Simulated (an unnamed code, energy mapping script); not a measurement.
# EuGe3Rh: J from the energies of magnetic orders

Aim: the exchange couplings of EuGe3Rh from the energies of a few collinear orders, and the ordering temperature that they give.

Method: PBE with U = 6 eV on Eu f, ortho-atomic projectors; plane waves, U on orthogonalised atomic orbitals unless named otherwise, collinear spin, no spin–orbit coupling, in the unnamed code.

**1. The starting structure**

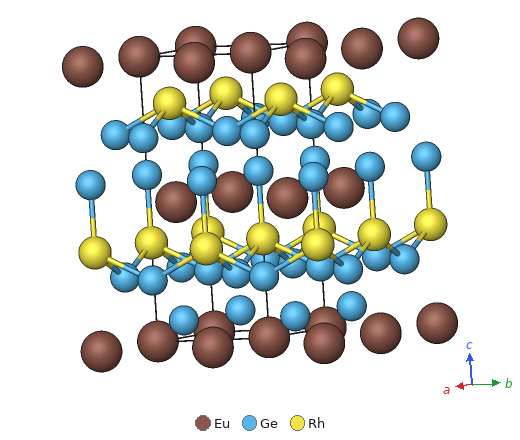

The cell as given, slightly off an axis (europium brown, germanium blue, rhodium yellow). 2×2×1 cells are drawn. This picture shows the conventional cell, with its axes. Some periodic images of atoms are drawn too.

The cell comes from a database of computed structures, and need not be the one that the compound takes in experiment.

A Hubbard U penalises fractional filling of the shell. It raises the cost of virtual hops to the neighbours, so couplings that rest on such hops usually weaken.

**2. Run 1 (parallel; cell A, 10 atoms)**

Each cell gets its own parallel run on the same mesh, so that most of the mesh error cancels in the differences.

input.yaml

```yaml
crystal:
  lattice:
    - [4.40983394, 0.0, 0.0]
    - [2.20491697, -2.20491697, -5.03500191]
    - [2.20491697, 6.61475091, -5.03500191]
  atoms:
    - { symbol: Eu, position: [0.00195683, 0.997064755, 0.999021585], spin: 7.0 }
    - { symbol: Eu, position: [0.00195683, 0.497064755, 0.499021585], spin: 7.0 }
    - { symbol: Ge, position: [0.74426867, 0.633596995, 0.877865665] }
    - { symbol: Ge, position: [0.74426867, 0.133596995, 0.377865665] }
    - { symbol: Ge, position: [0.24426867, 0.383596995, 0.127865665] }
    - { symbol: Ge, position: [0.24426867, 0.883596995, 0.627865665] }
    - { symbol: Ge, position: [0.58653914, 0.12019129, 0.70673043] }
    - { symbol: Ge, position: [0.58653914, 0.62019129, 0.20673043] }
    - { symbol: Rh, position: [0.3487667, 0.47684995, 0.82561665] }
    - { symbol: Rh, position: [0.3487667, 0.97684995, 0.32561665] }
magnetization:
  spin_polarized: true
kpoints:
  mp_grid: { grid: [11, 11, 11] }
hamiltonian:
  xc: pbe
  hubbard:
    sites:
      - { species: Eu, l: f, u_eff: 6.0 }
      - { site: 0, l: f, u_eff: 6.0, starting_ns: [{ spin: up, occupation_matrix: eu1_major }, { spin: down, occupation_matrix: eu1_minor }] }
      - { site: 1, l: f, u_eff: 6.0, starting_ns: [{ spin: up, occupation_matrix: eu1_major }, { spin: down, occupation_matrix: eu1_minor }] }
    projectors: ortho-atomic
    occupation_matrices:
      eu1_major:
        matrix:
          - [0.987, 0.0, 0.0, 0.0, 0.0, 0.0, 0.0]
          - [0.0, 0.991, 0.0, 0.0, 0.0, -0.003, 0.0]
          - [0.0, 0.0, 0.991, 0.0, 0.0, 0.0, 0.003]
          - [0.0, 0.0, 0.0, 0.991, 0.0, 0.0, 0.0]
          - [0.0, 0.0, 0.0, 0.0, 0.986, 0.0, 0.0]
          - [0.0, -0.003, 0.0, 0.0, 0.0, 0.99, 0.0]
          - [0.0, 0.0, 0.003, 0.0, 0.0, 0.0, 0.99]
      eu1_minor:
        matrix:
          - [0.002, 0.0, 0.0, 0.0, 0.0, 0.0, 0.0]
          - [0.0, 0.001, 0.0, 0.0, 0.0, 0.0, 0.0]
          - [0.0, 0.0, 0.001, 0.0, 0.0, 0.0, 0.0]
          - [0.0, 0.0, 0.0, 0.002, 0.0, 0.0, 0.0]
          - [0.0, 0.0, 0.0, 0.0, 0.002, 0.0, 0.0]
          - [0.0, 0.0, 0.0, 0.0, 0.0, 0.001, 0.0]
          - [0.0, 0.0, 0.0, 0.0, 0.0, 0.0, 0.001]
scf:
  occupations: { method: fermi_dirac, width: 0.1 }
output:
  eigenvalues: true
```

On the command line:

```bash
dft run input.yaml --threads 8 --pin off --max-ram 61440MiB --backend cuda --events-out ev --progress --plain --runs-dir out --max-vram 78GiB
```

Numbers of over 12 decimals in the logs are rounded to 6 here.

The program printed:

```text
Engine: dft, aarch64-unknown-linux-gnu
Pseudopotentials: kind: paw
Pseudopotential: Eu, paw, valence charge 17, recommended cutoff 420 eV (normal), Eu.paw
Pseudopotential: Ge, paw, valence charge 14, recommended cutoff 420 eV (normal), Ge.paw
Pseudopotential: Rh, paw, valence charge 17, recommended cutoff 420 eV (normal), Rh.paw
Functional definition: PBE
  parameter kappa = 0.804
  parameter beta = 0.066725
  exchange = pbe_x(kappa = kappa, mu = beta*pi^2/3)
  correlation = pbe_c(beta = beta)
[...]
Crystal: 10 atoms, lattice volume = 195.828 Å³
Basis set: ecut = 420 eV, 3837 PW (Γ)
Bands: 100, of which v1, the nominal top of the filled ones, is band 76 counted from 1 (75 counted from 0)
Symmetry: 4 space group operations
Space group: I4mm (ITA 107), of the structure as read, at distance tolerance 5.8e-5 Å
Magnetic group: BNS 107.227 (UNI 887), of the structure as read, at distance tolerance 5.8e-5 Å
k-points: 366 of 1331 (time reversal used)
Non-local potential: Eu, projectors of the file, l = 0: 3, l = 1: 2, l = 2: 2, l = 3: 3
Non-local potential: Ge, projectors of the file, l = 0: 2, l = 1: 2, l = 2: 3, l = 3: 1
Non-local potential: Rh, projectors of the file, l = 0: 3, l = 1: 2, l = 2: 2, l = 3: 1
PAW form: soft (Blöchl's): semilocal exchange-correlation on the pseudo side does not see the compensation charge
PAW one-centre angular grid: Eu, 590 points (default); XC on 64 Gauss nodes
PAW one-centre angular grid: Ge, 590 points (default); XC on 64 Gauss nodes
PAW one-centre angular grid: Rh, 590 points (default); XC on 64 Gauss nodes
Initial density: superposition of atomic densities (chi_scale 0.1, normalization cell)
Starting moments: Σ|m| = 14 μB on 2 of 10 sites
Initial wavefunctions: pseudopotential atomic-orbital guess
[...]
Functional: x = pbe(κ = 0.804, μ = 0.219515), c = pbe(β = 0.066725)
SCF iter   1: F=—  HF=-56111.325063 eV  |F-HF|=—  |Δ(HF+E_count)|=         —  Δρ=2.09e-1 (↑2.09e-1 ↓1.58e-1)  dr2=1.10e1  dr2_m=5.93e1  M=14.512 μB ∫|m|=15.066 μB  β_m=1.00  ethr=3.10e-3  ⟨swp⟩=6.0  Hψ=240524  notcnv=0  defer=132
preconditioner: auto → Kerker (q_TF=auto, 2.615 Å⁻¹)  [metal: Δε(μ)=0.000 eV  Ē_g=18.163 eV  σ=0.100 eV  W_gap=0.00  n_scr=60 (ndim 8)  ℏωp=30.5 eV  f_vac=0.000  D(μ)=3.70/eV (n_scr^D=24)]
spin=Collinear: Kerker preconditioning applied to the charge; magnetization (m = ρ↑ − ρ↓) channel mixes plain (no charge-response kernel on spin).
SCF iter   2: F=—  HF=-56097.048502 eV  |F-HF|=—  |Δ(HF+E_count)|=    1.43e1  Δρ=3.90e-2 (↑3.90e-2 ↓1.94e-2)  dr2=2.17e0  dr2_m=1.16e0  M=14.128 μB ∫|m|=14.620 μB  β_m=1.00  ethr=3.10e-3  ⟨swp⟩=3.0  Hψ=176430  notcnv=0  defer=6820
[...]
SCF iter   9: F=—  HF=-56114.037233 eV  |F-HF|=—  |Δ(HF+E_count)|=   1.33e-1  Δρ=1.22e-3 (↑1.22e-3 ↓6.67e-4)  dr2=1.07e-3  dr2_m=1.53e-3  M=13.958 μB ∫|m|=14.295 μB  β_m=0.30  ethr=4.62e-7  ⟨swp⟩=2.5  Hψ=126765  notcnv=0  defer=7111
Mixer restart at iter 9: flushing history
spin-set hold released at iteration 9 (settled: charge residual and site-moment steps within their bounds): the magnetisation degrees of freedom join the quasi-Newton model from the next iteration; the mixer history was flushed
SCF iter  10: F=—  HF=-56114.103067 eV  |F-HF|=—  |Δ(HF+E_count)|=   6.58e-2  Δρ=6.99e-4 (↑4.55e-4 ↓6.99e-4)  dr2=1.71e-4  dr2_m=5.54e-4  M=13.965 μB ∫|m|=14.301 μB  β_m=0.65  ethr=4.62e-7  ⟨swp⟩=2.0  Hψ=116291  notcnv=0  defer=7109
SCF iter  11: F=—  HF=-56114.173478 eV  |F-HF|=—  |Δ(HF+E_count)|=   7.04e-2  Δρ=2.44e-3 (↑2.44e-3 ↓3.32e-4)  dr2=8.38e-3  dr2_m=3.23e-3  M=13.952 μB ∫|m|=14.284 μB  β_m=0.49  ethr=1.13e-7  ⟨swp⟩=3.5  Hψ=177699  notcnv=0  defer=7105
SCF iter  12: F=—  HF=-56114.169721 eV  |F-HF|=—  |Δ(HF+E_count)|=   3.76e-3  Δρ=2.90e-4 (↑2.90e-4 ↓2.76e-4)  dr2=8.70e-6  dr2_m=1.42e-4  M=13.966 μB ∫|m|=14.299 μB  β_m=0.75  ethr=1.13e-7  ⟨swp⟩=2.8  Hψ=140378  notcnv=0  defer=7094
SCF iter  13: F=—  HF=-56114.170082 eV  |F-HF|=—  |Δ(HF+E_count)|=   3.61e-4  Δρ=1.28e-4 (↑1.28e-4 ↓7.79e-5)  dr2=3.14e-5  dr2_m=1.52e-5  M=13.966 μB ∫|m|=14.299 μB  β_m=0.87  ethr=5.73e-9  ⟨swp⟩=2.4  Hψ=128903  notcnv=0  defer=7093
[...]
SCF 1 converged in 16 iterations: F = -56114.170084 eV  dr2 = 7.40e-8
[...]
SCF converged after 16 iterations
[...]
electrons in the specified blocks: 13.8720 specified, 13.8751 found
  site 0 (l=f) ↓: largest change of an orbital's occupation 0.0007; electrons 0.0100 specified, 0.0109 found; spectral distance 0.0009
  site 1 (l=f) ↓: largest change of an orbital's occupation 0.0007; electrons 0.0100 specified, 0.0109 found; spectral distance 0.0009
  site 0 (l=f) ↑: largest change of an orbital's occupation 0.0005; electrons 6.9260 specified, 6.9267 found; spectral distance 0.0005
  site 1 (l=f) ↑: largest change of an orbital's occupation 0.0005; electrons 6.9260 specified, 6.9267 found; spectral distance 0.0005
--- Band table (eV; the first three rows and the last of 732) ---
  k-point 0 ↑: bands = ["-64.9928", "-64.9927", "-32.9402", "-32.9398", "-32.9363", "-32.9346", "-32.9345", "-32.9345", "-26.7619", "-26.7593", "-11.1499", "-11.1463", "-11.1389", "-11.1335", "-11.1264", "-11.1249", "-11.1245", "-11.1136", "-11.1114", "-11.0974", "-11.0838", "-11.0525", "-11.0460", "-11.0411", "-11.0384", "-11.0350", "-11.0312", "-11.0248", "-11.0118", "-11.0114", "-11.0101", "-11.0013", "-10.9945",  [...]
  k-point 1 ↑: bands = ["-64.9928", "-64.9927", "-32.9402", "-32.9398", "-32.9362", "-32.9347", "-32.9345", "-32.9345", "-26.7619", "-26.7594", "-11.1499", "-11.1458", "-11.1403", "-11.1320", "-11.1265", "-11.1248", "-11.1242", "-11.1138", "-11.1116", "-11.1008", "-11.0803", "-11.0521", "-11.0458", "-11.0409", "-11.0386", "-11.0355", "-11.0318", "-11.0246", "-11.0120", "-11.0114", "-11.0111", "-11.0015", "-10.9938",  [...]
  k-point 2 ↑: bands = ["-64.9928", "-64.9927", "-32.9402", "-32.9399", "-32.9361", "-32.9348", "-32.9345", "-32.9345", "-26.7618", "-26.7595", "-11.1500", "-11.1443", "-11.1426", "-11.1292", "-11.1268", "-11.1247", "-11.1234", "-11.1142", "-11.1124", "-11.1069", "-11.0737", "-11.0510", "-11.0452", "-11.0402", "-11.0394", "-11.0368", "-11.0334", "-11.0243", "-11.0145", "-11.0126", "-11.0102", "-11.0019", "-10.9925",  [...]
  k-point 365 ↓: bands = ["-65.0132", "-65.0132", "-32.9622", "-32.9618", "-32.9572", "-32.9571", "-32.9571", "-32.9555", "-23.6400", "-23.6368", "-11.1458", "-11.1454", "-11.1440", "-11.1346", "-11.1346", "-11.1299", "-11.1174", "-11.1063", "-11.1027", "-11.0909", "-11.0903", "-11.0833", "-11.0722", "-11.0478", "-11.0410", "-11.0270", "-11.0150", "-11.0145", "-11.0134", "-11.0123", "-11.0112", "-11.0061", "-11.0045" [...]
Occupation matrices written to <dir>
```

Run time: 26 s. Hardware: 1 × NVIDIA GB200 with 8 threads of Arm Neoverse V2, shared host; peak memory 3.8 GiB.

Spin moment in the sphere by atom:

```csv
atom,spin moment in the sphere (μB)
Eu1,6.90
Eu2,6.90
Ge3,-0.01
Ge4,-0.01
Ge5,-0.01
Ge6,-0.01
Ge7,-0.01
Ge8,-0.01
Rh9,-0.03
Rh10,-0.03
```

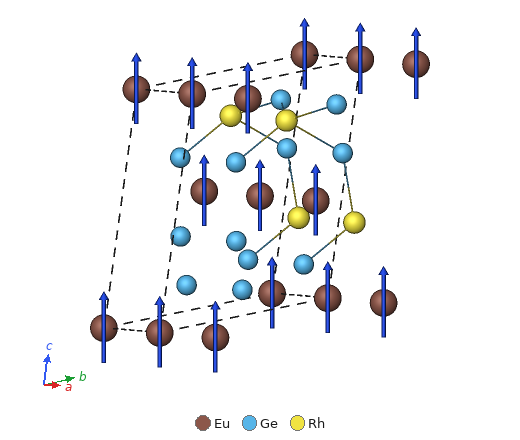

Spin moment in the sphere as arrows, the longest 6.90 μB. Up and down stand for the sign. Arrows give size and sign along the axis of quantisation, drawn up and down the page. 2×1×1 cells are drawn. Some periodic images of atoms are drawn too.

The run ends ferromagnetic.

**3. Compensated +− start in cell A (10 atoms)**

This order reverses 2 of the 4 neighbours at 4.41 Å, 4 of the 8 neighbours at 5.92 Å and 4 of the 4 neighbours at 6.24 Å, counted for an average magnetic atom.

Changes to input.yaml since step 2:

```diff
@@ -7,3 +7,3 @@
     - { symbol: Eu, position: [0.00195683, 0.997064755, 0.999021585], spin: 7.0 }
-    - { symbol: Eu, position: [0.00195683, 0.497064755, 0.499021585], spin: 7.0 }
+    - { symbol: Eu, position: [0.00195683, 0.497064755, 0.499021585], spin: -7.0 }
     - { symbol: Ge, position: [0.74426867, 0.633596995, 0.877865665] }
@@ -26,3 +26,3 @@
       - { site: 0, l: f, u_eff: 6.0, starting_ns: [{ spin: up, occupation_matrix: eu1_major }, { spin: down, occupation_matrix: eu1_minor }] }
-      - { site: 1, l: f, u_eff: 6.0, starting_ns: [{ spin: up, occupation_matrix: eu1_major }, { spin: down, occupation_matrix: eu1_minor }] }
+      - { site: 1, l: f, u_eff: 6.0, starting_ns: [{ spin: up, occupation_matrix: eu1_minor }, { spin: down, occupation_matrix: eu1_major }] }
     projectors: ortho-atomic
```

The program printed:

```text
[...]
Crystal: 10 atoms, lattice volume = 195.828 Å³
Basis set: ecut = 420 eV, 3837 PW (Γ)
Bands: 100, of which v1, the nominal top of the filled ones, is band 76 counted from 1 (75 counted from 0)
Symmetry: 2 space group operations
[...]
k-points: 366 of 1331 (time reversal used)
[...]
Starting moments: Σ|m| = 14 μB on 2 of 10 sites
Starting magnetic order: antiferromagnet; a translation exchanges its spin sublattices: spin-degenerate at every k-point
[...]
the translation (0, 0.5, 0.5) carries every atom to within crystal.symmetry.tolerance of an atom of its element with the starting moment reversed, but both spin channels are solved: the dense algebra is the device's
SCF iter   1: F=—  HF=-56111.400054 eV  |F-HF|=—  |Δ(HF+E_count)|=         —  Δρ=1.85e-1 (↑1.85e-1 ↓1.85e-1)  dr2=1.11e1  dr2_m=5.93e1  M=0.000 μB ∫|m|=15.044 μB  β_m=1.00  ethr=3.10e-3  ⟨swp⟩=5.5  Hψ=236615  notcnv=0  defer=3067
[...]
SCF iter   2: F=—  HF=-56097.047733 eV  |F-HF|=—  |Δ(HF+E_count)|=    1.44e1  Δρ=3.07e-2 (↑3.07e-2 ↓3.07e-2)  dr2=2.17e0  dr2_m=1.15e0  M=0.000 μB ∫|m|=14.602 μB  β_m=1.00  ethr=3.10e-3  ⟨swp⟩=3.0  Hψ=201234  notcnv=0  defer=8420
[...]
SCF iter  12: F=—  HF=-56114.160845 eV  |F-HF|=—  |Δ(HF+E_count)|=   1.63e-2  Δρ=9.04e-5 (↑9.04e-5 ↓9.04e-5)  dr2=2.32e-5  dr2_m=8.08e-6  M=-0.000 μB ∫|m|=14.305 μB  β_m=0.30  ethr=2.28e-7  ⟨swp⟩=2.0  Hψ=113955  notcnv=0  defer=9050
[...]
SCF iter  14: F=—  HF=-56114.175186 eV  |F-HF|=—  |Δ(HF+E_count)|=   7.34e-3  Δρ=1.61e-4 (↑1.61e-4 ↓1.61e-4)  dr2=2.81e-5  dr2_m=3.82e-5  M=-0.000 μB ∫|m|=14.303 μB  β_m=0.73  ethr=1.35e-8  ⟨swp⟩=3.0  Hψ=157042  notcnv=0  defer=9050
[...]
SCF 1 converged in 19 iterations: F = -56114.175184 eV  dr2 = 1.59e-9
[...]
SCF converged after 19 iterations
[...]
electrons in the specified blocks: 13.8720 specified, 13.8738 found
[...]
--- Band table (eV; the first three rows and the last of 732) ---
[...]
Occupation matrices written to <dir>
```

The job ended after 35 s (1 × NVIDIA GB200 with 8 threads; peak memory 3.9 GiB).

Spin moment in the sphere by atom:

```
atom  spin moment in the sphere (μB)
 Eu1                            6.90
 Eu2                           -6.90
 Ge3                            0.00
 Ge4                            0.00
 Ge5                            0.00
 Ge6                            0.00
 Ge7                            0.00
 Ge8                            0.00
 Rh9                            0.00
Rh10                            0.00
```

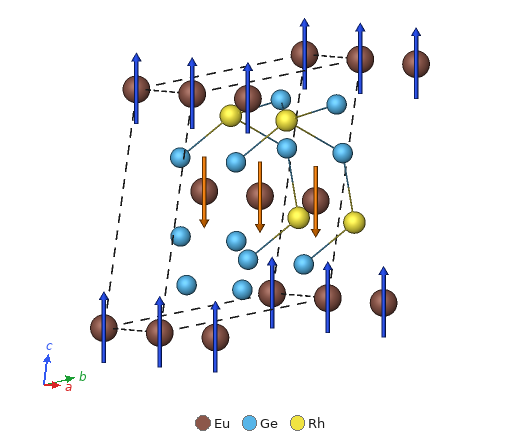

Spin moment in the sphere as arrows, the longest 6.90 μB. Up and down stand for the sign. Arrows give size and sign along the axis of quantisation, drawn up and down the page. The two directions have two colours. 2×1×1 cells are drawn. Some periodic images of atoms are drawn too.

The run ends antiferromagnetic, 2.51 meV a magnetic atom below the parallel order of its cell (energies taken at zero occupation width, not the printed F).

**4. Order 3: parallel, cell B of 10 atoms**

A new cell needs its own zero of energy.

This run holds the same structure in another cell (b 5.922 → 4.410 Å, c 8.600 → 10.070 Å, α 72.1 → 90.0°, β 75.1 → 90.0°, γ 68.1 → 90.0°).

input.yaml

```yaml
crystal:
  lattice:
    - [0.0, -4.40983394, 0.0]
    - [-4.40983394, 0.0, 0.0]
    - [0.0, 0.0, -10.07000382]
  atoms:
    - { symbol: Eu, position: [0.5, 0.5, 0.49804317], spin: 7.0 }
    - { symbol: Eu, position: [0.0, 0.0, 0.99804317], spin: 7.0 }
    - { symbol: Ge, position: [0.5, 0.0, 0.25573133] }
    - { symbol: Ge, position: [0.0, 0.5, 0.75573133] }
    - { symbol: Ge, position: [0.0, 0.5, 0.25573133] }
    - { symbol: Ge, position: [0.5, 0.0, 0.75573133] }
    - { symbol: Ge, position: [0.5, 0.5, 0.91346086] }
    - { symbol: Ge, position: [0.0, 0.0, 0.41346086] }
    - { symbol: Rh, position: [0.5, 0.5, 0.1512333] }
    - { symbol: Rh, position: [0.0, 0.0, 0.6512333] }
magnetization:
  spin_polarized: true
kpoints:
  mp_grid: { grid: [10, 10, 5] }
hamiltonian:
  xc: pbe
  hubbard:
    sites:
      - { species: Eu, l: f, u_eff: 6.0 }
      - { site: 0, l: f, u_eff: 6.0, starting_ns: [{ spin: up, occupation_matrix: eu1_major }, { spin: down, occupation_matrix: eu1_minor }] }
      - { site: 1, l: f, u_eff: 6.0, starting_ns: [{ spin: up, occupation_matrix: eu1_major }, { spin: down, occupation_matrix: eu1_minor }] }
    projectors: ortho-atomic
    occupation_matrices:
      eu1_major:
        matrix:
          - [0.987, 0.0, 0.0, 0.0, 0.0, 0.0, 0.0]
          - [0.0, 0.991, 0.0, 0.0, 0.0, -0.003, 0.0]
          - [0.0, 0.0, 0.991, 0.0, 0.0, 0.0, 0.003]
          - [0.0, 0.0, 0.0, 0.991, 0.0, 0.0, 0.0]
          - [0.0, 0.0, 0.0, 0.0, 0.986, 0.0, 0.0]
          - [0.0, -0.003, 0.0, 0.0, 0.0, 0.99, 0.0]
          - [0.0, 0.0, 0.003, 0.0, 0.0, 0.0, 0.99]
      eu1_minor:
        matrix:
          - [0.002, 0.0, 0.0, 0.0, 0.0, 0.0, 0.0]
          - [0.0, 0.001, 0.0, 0.0, 0.0, 0.0, 0.0]
          - [0.0, 0.0, 0.001, 0.0, 0.0, 0.0, 0.0]
          - [0.0, 0.0, 0.0, 0.002, 0.0, 0.0, 0.0]
          - [0.0, 0.0, 0.0, 0.0, 0.002, 0.0, 0.0]
          - [0.0, 0.0, 0.0, 0.0, 0.0, 0.001, 0.0]
          - [0.0, 0.0, 0.0, 0.0, 0.0, 0.0, 0.001]
scf:
  occupations: { method: fermi_dirac, width: 0.1 }
output:
  eigenvalues: true
```

The program printed:

```text
[...]
Crystal: 10 atoms, lattice volume = 195.828 Å³
Basis set: ecut = 420 eV, 3865 PW (Γ)
Bands: 100, of which v1, the nominal top of the filled ones, is band 76 counted from 1 (75 counted from 0)
Symmetry: 16 space group operations
[...]
k-points: 63 of 500 (time reversal used)
[...]
Starting moments: Σ|m| = 14 μB on 2 of 10 sites
[...]
SCF 1 converged in 16 iterations: F = -56114.171981 eV  dr2 = 9.09e-8
[...]
SCF converged after 16 iterations
[...]
--- Specified on-site occupations, and those of the state reported ---
  electrons in the specified blocks: 13.8720 specified, 13.8752 found
[...]
--- Band table (eV; the first three rows and the last of 126) ---
[...]
Occupation matrices written to <dir>
```

Wall time 3.2 s (1 × NVIDIA GB200 with 8 threads); peak memory 1.7 GiB; 8 s of CPU time.

The run ends ferromagnetic. For each magnetic atom its energy differs from the parallel run of the first cell by -1.69 meV, an error that one common reference would have brought in.

**5. Order 4: compensated +−, cell B of 10 atoms**

This order reverses 0 of the 4 neighbours at 4.41 Å, 8 of the 8 neighbours at 5.92 Å and 0 of the 4 neighbours at 6.24 Å, counted for an average magnetic atom.

Changes to input.yaml since step 4:

```diff
@@ -7,3 +7,3 @@
     - { symbol: Eu, position: [0.5, 0.5, 0.49804317], spin: 7.0 }
-    - { symbol: Eu, position: [0.0, 0.0, 0.99804317], spin: 7.0 }
+    - { symbol: Eu, position: [0.0, 0.0, 0.99804317], spin: -7.0 }
     - { symbol: Ge, position: [0.5, 0.0, 0.25573133] }
@@ -26,3 +26,3 @@
       - { site: 0, l: f, u_eff: 6.0, starting_ns: [{ spin: up, occupation_matrix: eu1_major }, { spin: down, occupation_matrix: eu1_minor }] }
-      - { site: 1, l: f, u_eff: 6.0, starting_ns: [{ spin: up, occupation_matrix: eu1_major }, { spin: down, occupation_matrix: eu1_minor }] }
+      - { site: 1, l: f, u_eff: 6.0, starting_ns: [{ spin: up, occupation_matrix: eu1_minor }, { spin: down, occupation_matrix: eu1_major }] }
     projectors: ortho-atomic
```

The program printed:

```text
[...]
Crystal: 10 atoms, lattice volume = 195.828 Å³
Basis set: ecut = 420 eV, 3865 PW (Γ)
Bands: 100, of which v1, the nominal top of the filled ones, is band 76 counted from 1 (75 counted from 0)
Symmetry: 8 space group operations
[...]
k-points: 63 of 500 (time reversal used)
[...]
Starting moments: Σ|m| = 14 μB on 2 of 10 sites
[...]
SCF 1 converged in 16 iterations: F = -56114.177374 eV  dr2 = 7.86e-8
[...]
SCF converged after 16 iterations
[...]
--- Specified on-site occupations, and those of the state reported ---
  electrons in the specified blocks: 13.8720 specified, 13.8741 found
[...]
--- Band table (eV; the first three rows and the last of 126) ---
[...]
Occupation matrices written to <dir>
```

Elapsed: 2.9 s, on 1 × NVIDIA GB200 with 8 threads; peak memory 1.6 GiB.

The run ends antiferromagnetic, 2.70 meV a magnetic atom below the parallel order of its cell (energies taken at zero occupation width, not the printed F).

[end of part 1 of 3]

[Logs and program files are shortened in this print: banners, set-up blocks, solver, clock and traceback lines can be left out without a mark of their own.]

[Logs are printed without paths, hosts, clocks, repeated set-up lines and the standing remarks that a program may print on its own settings, such as how far it seeks lower states.]

[Hosts, paths, dates, database ids (printed as entryN), source tags and the programs' standing remarks are cut or masked in the printed files.]

[Where a cell is said to come from a database of computed structures, the database is the Materials Project.]
